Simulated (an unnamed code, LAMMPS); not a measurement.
**Glassy 81SiO2-7Na2O-7CaO-4ZnO (mol %) (78 atoms): a short ab initio trajectory**

Wanted: a short trajectory of glassy 81SiO2-7Na2O-7CaO-4ZnO (mol %) (78 atoms) with its pair distributions.

Main program and level: unnamed code; Kohn-Sham DFT, PBE, PAW (set soft_2), plane waves.

## Step 1: Starting point

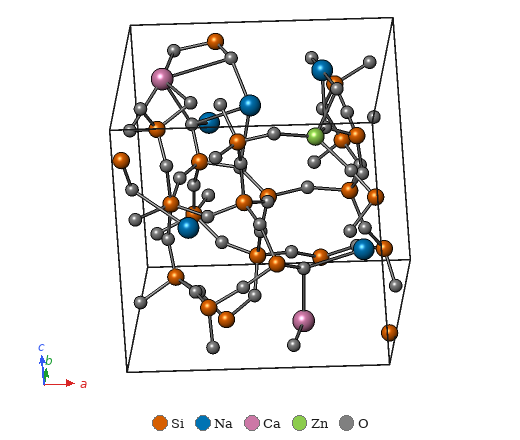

Start, viewed slightly off an axis; silicon orange, sodium blue, calcium pink, zinc green, oxygen grey. Bonds to atoms that aren't drawn are left out. Some periodic images of atoms are drawn too.

The cell holds 78 atoms: 22 Si, 4 Na, 2 Ca, 1 Zn and 49 O. Its edges and angles: a = 10.303 Å, b = 10.303 Å, c = 10.303 Å, α = 90.0°, β = 90.0°, γ = 90.0°. 78 atoms (22 Si, 4 Na, 2 Ca, 1 Zn, 49 O) placed at random at 2.4 g/cm³, melted at 4000 K for 10 ps at fixed volume with the Morse and Coulomb pair potential with partial charges (Pedone, Malavasi, Menziani, Cormack and Segre, J. Phys. Chem. B 110, 11780 (2006)). Quenched from 4000 K to 300 K at 10 K/ps and fixed volume, held 10 ps at zero pressure.

What the set-up can't give: The quench rate of 10 K/ps is orders of magnitude faster than experiment, which tends to freeze in extra defects. The starting topology of bonds comes from the classical model, and needn't be the one that DFT or experiment would give. Only the Γ point is sampled, in a cell whose shortest periodic width is 10 Å.

## Step 2: Making the structure

A classical potential supplies the starting structure, since it reaches far longer times than DFT.

This step: classical MD, Morse and Coulomb pair potential with partial charges (Pedone, Malavasi, Menziani, Cormack and Segre, J. Phys. Chem. B 110, 11780 (2006)) (LAMMPS 22 Jul 2025 - Update 4).

in.lmp reads:

```
# melt-quench of Si22Na4Ca2Zn1O49
units metal
atom_style charge
boundary p p p
region box block 0 10.4215 0 10.4215 0 10.4215
create_box 5 box
mass 1 28.0850   # Si
mass 2 22.9898   # Na
mass 3 40.0780   # Ca
mass 4 65.3800   # Zn
mass 5 15.9990   # O
create_atoms 1 random 22 673603 NULL overlap 1.5 maxtry 2000
create_atoms 2 random 4 673610 NULL overlap 1.5 maxtry 2000
create_atoms 3 random 2 673617 NULL overlap 1.5 maxtry 2000
create_atoms 4 random 1 673624 NULL overlap 1.5 maxtry 2000
create_atoms 5 random 49 673631 NULL overlap 1.5 maxtry 2000
pair_style hybrid/overlay pedone 5.5 coul/long 8.0
pair_coeff * * coul/long
pair_coeff 1 5 pedone 0.340554 2.006700 2.100000 1   # Si-O
pair_coeff 2 5 pedone 0.023363 1.763867 3.006315 5   # Na-O
pair_coeff 3 5 pedone 0.030211 2.241334 2.923245 5   # Ca-O
pair_coeff 4 5 pedone 0.001221 3.150679 2.851850 1   # Zn-O
pair_coeff 5 5 pedone 0.042395 1.379316 3.618701 22   # O-O
set type 1 charge 2.4
set type 2 charge 0.6
set type 3 charge 1.2
set type 4 charge 1.2
set type 5 charge -1.2
kspace_style pppm 1.0e-4
neigh_modify delay 0 every 1 check yes
thermo_style custom step time temp pe press density
thermo_modify norm yes
timestep 0.002
thermo 100
# [... 15 lines left out ...]
fix md all nvt temp 4000 300 0.2
run 185000 post no
unfix md
thermo 1666
fix md all npt temp 300 300 0.2 iso 0 0 2
run 5000 post no
unfix md
write_dump all custom glass.dump id type xs ys zs modify sort id
```

The run is started by

```bash
$ lmp -in in.lmp -log none -nocite
```

Numbers of over 12 decimals in the logs are rounded to 6 here.

The log of the run:

```text
LAMMPS (22 Jul 2025 - Update 4)
Created orthogonal box = (0 0 0) to (10.4215 10.4215 10.4215)
Created 22 atoms
Created 4 atoms
Created 2 atoms
Created 1 atoms
Created 49 atoms
PPPM initialization ...
  G vector (1/distance) = 0.38652042
  grid = 12 12 12
  estimated relative force accuracy = 4.8084622e-05
   Step          Time           Temp          PotEng         Press         Density
         0   0              0             -3.198265       473242.26      2.4050333
        92   0.184          0             -15.670923     -9474.6729      2.4050333
Minimization stats:
  Stopping criterion = energy tolerance
  Energy initial, next-to-last, final =
     -3.19826496370697  -15.6694432412958  -15.6709226114329
  Force two-norm initial, final = 264.89318 2.1880976
  Iterations, force evaluations = 92 111
   Step          Time           Temp          PotEng         Press         Density
         0   0              4000          -15.670923      28095.549      2.4050333
       500   1              1951.7258     -15.477211      6065.5985      2.4050333
      1000   2              2233.0522     -15.604892     -17231.026      2.4050333
   Step          Time           Temp          PotEng         Press         Density
      1000   2              2233.0522     -15.604892     -17231.026      2.4050333
      1666   3.332          3934.2815     -15.108535      14424.282      2.4050333
      2499   4.998          3237.8343     -15.21095       29766.165      2.4050333
      3332   6.664          3849.9552     -15.222553      52334.017      2.4050333
      4165   8.33           4017.6784     -15.170687      9104.1183      2.4050333
      4998   9.996          3867.477      -15.145536      26685.163      2.4050333
      5831   11.662         3923.6375     -15.293123     -11312.022      2.4050333
[... 1 line left out ...]
   Step          Time           Temp          PotEng         Press         Density
[... 12 lines left out ...]
   Step          Time           Temp          PotEng         Press         Density
[... 1 line left out ...]
    191590   383.18         319.15968     -15.874072      1661.4082      2.4278356
    193256   386.512        289.2296      -15.874632      641.698        2.4281378
    194922   389.844        264.83356     -15.86719      -3069.2305      2.4333005
    196000   392            329.19905     -15.866965      7912.8534      2.488791
```

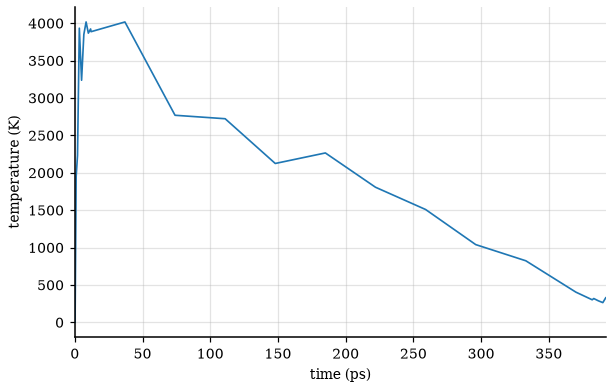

Temperature against time.

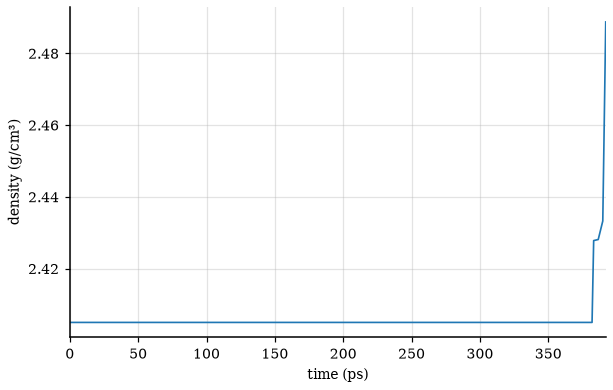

Density against time.

## Step 3: Dynamics at 300 K

A Nosé–Hoover thermostat steers the temperature while disturbing the dynamics little. The time step is 1.0 fs.

input.yaml reads:

```yaml
crystal:
  lattice:
    - [10.30326, 0.0, 0.0]
    - [0.0, 10.30326, 0.0]
    - [0.0, 0.0, 10.30326]
  atoms:
    - { symbol: Si, position: [0.87602, 0.57268, 0.70168] }
    - { symbol: Si, position: [0.52218, 0.58176, 0.45698] }
    - { symbol: Si, position: [0.58761, 0.10923, 0.38203] }
    - { symbol: Si, position: [0.26062, 0.68073, 0.56661] }
    - { symbol: Si, position: [0.97413, 0.17139, 0.61865] }
    - { symbol: Si, position: [0.77666, 0.85222, 0.79704] }
    - { symbol: Si, position: [0.45506, 0.68063, 0.17284] }
    - { symbol: Si, position: [0.32128, 0.97978, 0.93159] }
    - { symbol: Si, position: [0.2106, 0.80953, 0.29555] }
    - { symbol: Si, position: [0.3425, 0.46239, 0.007] }
    - { symbol: Si, position: [0.17333, 0.35553, 0.23375] }
    - { symbol: Si, position: [0.172, 0.38276, 0.5241] }
    - { symbol: Si, position: [0.97752, 0.28988, 0.00636] }
    - { symbol: Si, position: [0.03277, 0.02924, 0.86113] }
    - { symbol: Si, position: [0.77879, 0.95526, 0.52075] }
    - { symbol: Si, position: [0.45855, 0.23091, 0.83715] }
    - { symbol: Si, position: [0.67448, 0.87074, 0.07659] }
    - { symbol: Si, position: [0.45799, 0.31039, 0.55215] }
    - { symbol: Si, position: [0.93457, 0.71789, 0.17038] }
    - { symbol: Si, position: [0.13247, 0.4464, 0.8058] }
    - { symbol: Si, position: [0.31968, 0.07843, 0.22321] }
    - { symbol: Si, position: [0.82402, 0.66671, 0.43611] }
    - { symbol: Na, position: [0.89859, 0.32194, 0.34023] }
    - { symbol: Na, position: [0.76343, 0.56254, 0.97935] }
    - { symbol: Na, position: [0.27258, 0.99976, 0.5884] }
    - { symbol: Na, position: [0.46598, 0.69498, 0.7863] }
    - { symbol: Ca, position: [0.66031, 0.23271, 0.09065] }
    - { symbol: Ca, position: [0.13654, 0.71682, 0.89628] }
    - { symbol: Zn, position: [0.74658, 0.31506, 0.81325] }
    - { symbol: O, position: [0.88013, 0.24898, 0.6981] }
    - { symbol: O, position: [0.19593, 0.54044, 0.56186] }
    - { symbol: O, position: [0.25906, 0.21879, 0.22924] }
    - { symbol: O, position: [0.76669, 0.49504, 0.7729] }
    - { symbol: O, position: [0.16358, 0.95232, 0.91073] }
    - { symbol: O, position: [0.1476, 0.41632, 0.36493] }
    - { symbol: O, position: [0.87592, 0.63182, 0.29495] }
    - { symbol: O, position: [0.23244, 0.76129, 0.68719] }
    - { symbol: O, position: [0.63986, 0.01303, 0.08642] }
    - { symbol: O, position: [0.4827, 0.59649, 0.30865] }
    - { symbol: O, position: [0.57496, 0.77242, 0.14469] }
    - { symbol: O, position: [0.88686, 0.57367, 0.54529] }
    - { symbol: O, position: [0.45454, 0.32121, 0.70995] }
    - { symbol: O, position: [0.5346, 0.43512, 0.4994] }
    - { symbol: O, position: [0.45485, 0.09434, 0.29585] }
    - { symbol: O, position: [0.24784, 0.44982, 0.12999] }
    - { symbol: O, position: [0.97498, 0.64762, 0.04625] }
    - { symbol: O, position: [0.83014, 0.71983, 0.73557] }
    - { symbol: O, position: [0.60077, 0.21252, 0.87476] }
    - { symbol: O, position: [0.66271, 0.98934, 0.41867] }
    - { symbol: O, position: [0.52589, 0.1788, 0.5169] }
    - { symbol: O, position: [0.69895, 0.8211, 0.921] }
    - { symbol: O, position: [0.8541, 0.82147, 0.47324] }
    - { symbol: O, position: [0.66643, 0.65295, 0.46016] }
    - { symbol: O, position: [0.04543, 0.25895, 0.51662] }
    - { symbol: O, position: [0.06869, 0.78348, 0.2306] }
    - { symbol: O, position: [0.67671, 0.21782, 0.3139] }
    - { symbol: O, position: [0.01836, 0.54568, 0.76162] }
    - { symbol: O, position: [0.90628, 0.93531, 0.84676] }
    - { symbol: O, position: [0.88006, 0.06063, 0.5296] }
    - { symbol: O, position: [0.7166, 0.92562, 0.66566] }
    - { symbol: O, position: [0.31638, 0.74473, 0.20436] }
    - { symbol: O, position: [0.3837, 0.10211, 0.82986] }
    - { symbol: O, position: [0.44594, 0.56432, 0.05852] }
    - { symbol: O, position: [0.39018, 0.84691, 0.91797] }
    - { symbol: O, position: [0.25451, 0.96058, 0.30661] }
    - { symbol: O, position: [0.22437, 0.75516, 0.43931] }
    - { symbol: O, position: [0.81939, 0.82711, 0.13864] }
    - { symbol: O, position: [0.16829, 0.35215, 0.69463] }
    - { symbol: O, position: [0.05941, 0.08601, 0.71509] }
    - { symbol: O, position: [0.33018, 0.03114, 0.07862] }
    - { symbol: O, position: [0.03853, 0.29664, 0.15872] }
    - { symbol: O, position: [0.41606, 0.6452, 0.55322] }
    - { symbol: O, position: [0.08314, 0.37008, 0.92488] }
    - { symbol: O, position: [0.83714, 0.34745, 0.99428] }
    - { symbol: O, position: [0.99211, 0.14558, 0.96017] }
    - { symbol: O, position: [0.25893, 0.5216, 0.87869] }
    - { symbol: O, position: [0.31475, 0.3139, 0.49726] }
    - { symbol: O, position: [0.39244, 0.32685, 0.95132] }
kpoints:
  mp_grid: { grid: [1, 1, 1] }
hamiltonian:
  xc: pbe
scf:
  occupations: { method: fixed }
output:
  forces: true
md:
  timestep: 1.0
  n_steps: 301
  ensemble: nvt_nose_hoover
  temperature: 300
  initial_velocities: maxwell_boltzmann
  seed: 7493
```

The run is started by

```bash
$ dft run input.yaml --threads 4 --pin off --max-ram 8192MiB --backend cpu --events-out ev --progress --plain --runs-dir out
```

The log of the run:

```text
Warning: md: disabling space-group detection — thermal motion breaks the input geometry's symmetry, so no spatial operation reduces the k-mesh or symmetrises the density; time reversal is kept, so that k and −k are solved as one point where they differ and the mesh holds both, and exact exchange and, on two spinor components, a DFT+U term hold to it where the run has them: [...]
Engine: dft, x86_64-unknown-linux-gnu
Pseudopotentials: kind: paw
Pseudopotential: Si, paw, valence charge 4, recommended cutoff 420 eV (normal), Si.paw
Pseudopotential: Na, paw, valence charge 9, recommended cutoff 420 eV (normal), Na.paw
Pseudopotential: Ca, paw, valence charge 10, recommended cutoff 420 eV (normal), Ca.paw
Pseudopotential: Zn, paw, valence charge 12, recommended cutoff 420 eV (normal), Zn.paw
Pseudopotential: O, paw, valence charge 6, recommended cutoff 420 eV (normal), O.paw
[... 5 lines on functional and potentials left out ...]
Crystal: 78 atoms, lattice volume = 1093.765 Å³
Basis set: ecut = 420 eV, 21367 PW (Γ), exchange–correlation on 144×144×144 points (8 copies of the dense FFT grid, shifted against one another)
Bands: 303, of which v1, the nominal top of the filled ones, is band 225 counted from 1 (224 counted from 0)
Symmetry: 1 space group operations
k-points: 1
[... 11 lines on functional and potentials left out ...]
Initial density: superposition of atomic densities (neutral atoms: chi_scale 0, normalization atom), corrected by the library's trained network
Initial wavefunctions: pseudopotential atomic-orbital guess
Functional: x = pbe(κ = 0.804, μ = 0.219515), c = pbe(β = 0.066725)
SCF iter   1: F=—  HF=-54769.057378 eV  |F-HF|=—  |Δ(HF+E_count)|=         —  Δρ=1.99e-3  dr2=6.36e-2  ethr=1.77e-3  ⟨swp⟩=5.0  Hψ=1087  notcnv=0  defer=76
preconditioner: auto → Resta (q_TF=auto, 2.353 Å⁻¹)  ε∞=2.9  [insulator: Δε(μ)=3.634 eV  Ē_g=16.988 eV  n_scr=250 (ndim 8)  ℏωp=23.5 eV  f_vac=0.191  ε∞_Penn≈2.9]
SCF iter   2: F=—  HF=-54769.056863 eV  |F-HF|=—  |Δ(HF+E_count)|=   5.15e-4  Δρ=1.05e-3  dr2=1.56e-2  ethr=1.41e-5  ⟨swp⟩=3.0  Hψ=470  notcnv=0  defer=76
SCF iter   3: F=—  HF=-54769.059193 eV  |F-HF|=—  |Δ(HF+E_count)|=   2.33e-3  Δρ=4.89e-4  dr2=4.10e-3  ethr=3.47e-6  ⟨swp⟩=2.0  Hψ=396  notcnv=0  defer=65
automatic band count: iteration 3 solves 292 bands in place of 303: the levels show a gap, and the empty bands left out lie too high to hold charge; the band table lists the bands solved (type scf.n_extra_bands for more)
SCF iter   4: F=—  HF=-54769.059128 eV  |F-HF|=—  |Δ(HF+E_count)|=   6.50e-5  Δρ=1.53e-4  dr2=3.64e-4  ethr=9.11e-7  ⟨swp⟩=2.0  Hψ=396  notcnv=0  defer=65
SCF iter   5: F=—  HF=-54769.059242 eV  |F-HF|=—  |Δ(HF+E_count)|=   1.14e-4  Δρ=9.91e-5  dr2=9.56e-5  ethr=8.08e-8  ⟨swp⟩=2.0  Hψ=450  notcnv=0  defer=65
SCF iter   6: F=—  HF=-54769.059452 eV  |F-HF|=—  |Δ(HF+E_count)|=   2.10e-4  Δρ=2.96e-5  dr2=8.56e-6  ethr=2.12e-8  ⟨swp⟩=2.0  Hψ=454  notcnv=0  defer=65
SCF iter   7: F=—  HF=-54769.060860 eV  |F-HF|=—  |Δ(HF+E_count)|=   1.41e-3  Δρ=1.20e-5  dr2=1.45e-6  ethr=1.90e-9  ⟨swp⟩=2.0  Hψ=446  notcnv=0  defer=64
SCF iter   8: F=—  HF=-54769.060860 eV  |F-HF|=—  |Δ(HF+E_count)|=   7.01e-7  Δρ=6.71e-6  dr2=3.83e-7  ethr=3.22e-10  ⟨swp⟩=2.0  Hψ=427  notcnv=0  defer=64
SCF iter   9: F=-54769.060860 eV  HF=-54769.060860 eV  |F-HF|=1.53e-8  |Δ(HF+E_count)|=   7.10e-9  Δρ=1.88e-6  dr2=3.63e-8  ethr=1.73e-11  ⟨swp⟩=3.0  Hψ=919  notcnv=0
SCF 1 converged in 9 iterations: F = -54769.060860 eV  dr2 = 3.63e-8
[... from here on, the SCF cycles and remarks between the steps are left out, and one step in 2 is shown ...]
md step     0: t =     0.00 fs  T =   300.0 K  F+E_penalty+E_count = -54769.06086028 eV  E_kin = 2.985906 eV  conserved = -54766.07495430 eV  (9 SCF iters)
md step     1: t =     1.00 fs  T =   292.9 K  F+E_penalty+E_count = -54768.98931591 eV  E_kin = 2.915528 eV  conserved = -54766.07378978 eV  (8 SCF iters)
md step     3: t =     3.00 fs  T =   336.4 K  F+E_penalty+E_count = -54769.42623963 eV  E_kin = 3.348186 eV  conserved = -54766.07806038 eV  (8 SCF iters)
md step     5: t =     5.00 fs  T =   430.1 K  F+E_penalty+E_count = -54770.36821365 eV  E_kin = 4.280662 eV  conserved = -54766.08712893 eV  (4 SCF iters)
md step     7: t =     7.00 fs  T =   519.2 K  F+E_penalty+E_count = -54771.26373504 eV  E_kin = 5.167631 eV  conserved = -54766.09348976 eV  (4 SCF iters)
md step     9: t =     9.00 fs  T =   562.2 K  F+E_penalty+E_count = -54771.69757274 eV  E_kin = 5.595535 eV  conserved = -54766.09383172 eV  (3 SCF iters)
md step    11: t =    11.00 fs  T =   552.9 K  F+E_penalty+E_count = -54771.61065847 eV  E_kin = 5.503253 eV  conserved = -54766.08963689 eV  (4 SCF iters)
md step    13: t =    13.00 fs  T =   514.2 K  F+E_penalty+E_count = -54771.23279285 eV  E_kin = 5.118188 eV  conserved = -54766.08416502 eV  (4 SCF iters)
md step    15: t =    15.00 fs  T =   478.2 K  F+E_penalty+E_count = -54770.88519471 eV  E_kin = 4.759595 eV  conserved = -54766.08056775 eV  (3 SCF iters)
md step    17: t =    17.00 fs  T =   466.3 K  F+E_penalty+E_count = -54770.78249510 eV  E_kin = 4.640827 eV  conserved = -54766.08047806 eV  (4 SCF iters)
md step    19: t =    19.00 fs  T =   479.1 K  F+E_penalty+E_count = -54770.93084917 eV  E_kin = 4.768286 eV  conserved = -54766.08303039 eV  (4 SCF iters)
md step    21: t =    21.00 fs  T =   501.0 K  F+E_penalty+E_count = -54771.17388154 eV  E_kin = 4.986883 eV  conserved = -54766.08602872 eV  (4 SCF iters)
md step    23: t =    23.00 fs  T =   513.4 K  F+E_penalty+E_count = -54771.32310711 eV  E_kin = 5.109395 eV  conserved = -54766.08780612 eV  (4 SCF iters)
md step    25: t =    25.00 fs  T =   504.7 K  F+E_penalty+E_count = -54771.26507366 eV  E_kin = 5.023581 eV  conserved = -54766.08770692 eV  (4 SCF iters)
[...]
md step   293: t =   293.00 fs  T =   308.2 K  F+E_penalty+E_count = -54772.90126204 eV  E_kin = 3.067360 eV  conserved = -54766.09325133 eV  (3 SCF iters)
md step   295: t =   295.00 fs  T =   301.2 K  F+E_penalty+E_count = -54772.84576626 eV  E_kin = 2.998013 eV  conserved = -54766.09293827 eV  (4 SCF iters)
md step   297: t =   297.00 fs  T =   290.1 K  F+E_penalty+E_count = -54772.74821049 eV  E_kin = 2.887782 eV  conserved = -54766.09201542 eV  (3 SCF iters)
md step   299: t =   299.00 fs  T =   280.9 K  F+E_penalty+E_count = -54772.66780021 eV  E_kin = 2.795520 eV  conserved = -54766.09096014 eV  (3 SCF iters)
md step   301: t =   301.00 fs  T =   280.0 K  F+E_penalty+E_count = -54772.67135627 eV  E_kin = 2.787160 eV  conserved = -54766.09047156 eV  (8 SCF iters)
SCF converged after 8 iterations
Free energy (F): -54772.671356 eV
Harris-Foulkes:  -54772.671356 eV  (|F-HF|=8.09e-9)
Internal energy: -54772.671356 eV  (E = F + TS)
E sigma→0 (E₀):  -54772.671356 eV
Fermi energy:    3.243518 eV
--- Per-component energies (eV) ---
  E_band       = -2858.435865
  E_kinetic    = 10873.200950
  E_local      = -35307.634732  (includes V_loc(G=0)·N_el)
  E_nonlocal   = 4081.432340
  E_hartree    = 13161.425951
  E_xc         = -5432.043438
  E_vxc        = -6283.991475  (∫ρ·V_xc dr)
  E_paw        = -23668.627752  (= ΣΔE_a)
  E_vpaw       = -2544.414652  (= ΣTr[D̂ρ^β])
  E_aug_tail   = 0.124075  (compensation charges beyond the density's cutoff)
  E_ewald      = -18480.548750
  E_smearing   = -0.000000  (= −TS)
  E_closure    = -0.000000  (closes the sum)
  Σ components = -54772.671356   (vs F -54772.671356, Δ=0.00e0)
--- Forces (eV/Å), atoms counted from 1 ---
  atom   1  Si     0.12531564     0.35611661    -0.09303573
  atom   2  Si    -1.71187355    -0.01732473    -0.87616191
  atom   3  Si    -0.25944251    -0.72455761     0.33028232
  atom   4  Si    -0.03026480    -1.88549101    -1.74161720
  atom   5  Si    -1.03895931    -0.40828294    -0.74831183
  atom   6  Si     0.02888983    -1.32151934    -0.52556287
  atom   7  Si     1.16511696     1.16163756     0.72707044
  atom   8  Si     0.33647413    -1.10447665    -0.12605893
  atom   9  Si    -1.55477553    -0.68681525     0.75289368
  atom  10  Si    -3.08324757     0.39434838     0.98448212
  atom  11  Si     1.00552795     2.18306573     2.06035977
  atom  12  Si     0.43118173     0.99295026    -0.46483500
  atom  13  Si     1.62564596    -0.13094731    -0.67880696
  atom  14  Si    -1.10037970     0.28057407     0.69750795
[...]
atom  77  O      1.56013143    -0.15853496     0.42095238
  atom  78  O      0.58866779    -1.52645360    -0.75313511
  max |Σ_I F_I| component: 1.59e-4 eV/Å
--- MD trajectory: 301 steps, t = 0.0 → 301.0 fs ---
  final state: T = 280.0 K   F+E_penalty+E_count = -54772.67135627 eV   E_kin = 2.787160 eV
  conserved energy: peak-to-peak 2.100e-2 eV (2.693e-4 eV/atom) over 301.0 fs
```

It took 8.3 min on 4 threads of AMD EPYC 9R45, shared host; peak memory 1.4 GiB; 31 min of CPU time.

The program notes that it switched symmetry off.

(Continued in part 2 of 3.)

[Logs are printed without paths, hosts, clocks, repeated set-up lines and the standing remarks that a program may print on its own settings, such as how far it seeks lower states.]

[Hosts, paths, dates, database ids (printed as entryN), source tags and the programs' standing remarks are cut or masked in the printed files.]
